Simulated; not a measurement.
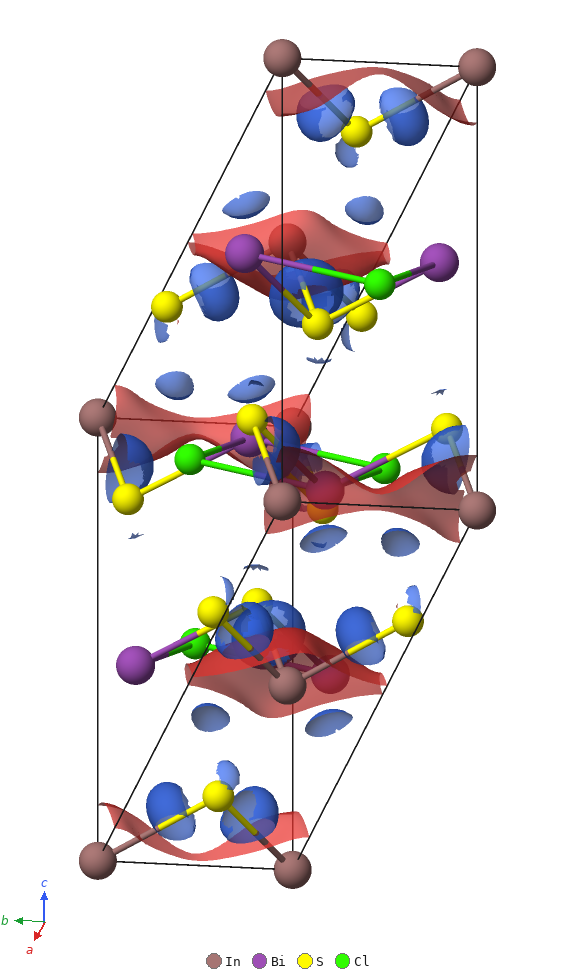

Figure. InBi2S4Cl. Density of the crystal less the densities of its In sublattice and of the rest (Bi, S and Cl), each computed alone with the atoms in place (the rest with spin, the In sublattice without): blue surfaces at +0.04 and red ones at −0.04 e/Å³, in the conventional cell seen at an oblique angle (the regions close to the nuclei are left out). Cores are masked to 0.9 Å (In), 0.9 Å (Bi), 0.7 Å (S) and 0.7 Å (Cl).

Space group C2/m. The cell comes from a database of computed structures, not from a measurement.

Level of theory: DFT r2SCAN, scalar-relativistic, plane waves, PAW.

Core electrons are frozen (PAW), so the fields are smoothed inside the atomic spheres.

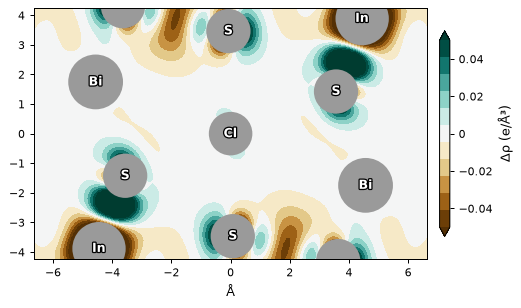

Second picture: a map on the (010) plane of the conventional cell, with grey discs over the atomic cores.

### How does charge move when the In sublattice is put in?

Over the whole cell, outside the masked cores, the largest gain, 0.13 e/Å³, lies 1.0 Å from a sulfur nucleus and 1.6 Å from an indium one, and the largest loss lies at the edge of the masked core of In. About 0.9 e is rearranged for each In atom. By Bader's partition In carries +1.43 e, so it gives electrons to the rest.

### What is E(crystal) − E(In sublattice) − E(rest) for each In atom?

E(crystal) − E(In sublattice) − E(rest) is −7.5 eV for each In atom (negative: bound). The references are the frozen sublattices, not the elements, so this isn't a formation energy. A moment in a sublattice run without spin would make it less negative.

Time and hardware: 3 timed runs behind this took 39 s to 9.5 min of wall time each, on 2 threads of Arm Neoverse N1. Launch command: `dft run input.yaml --threads 2 --pin off --max-ram 4096MiB --backend cpu --events-out ev --progress --plain --runs-dir out`. The hosts were shared, and the program was a development build.
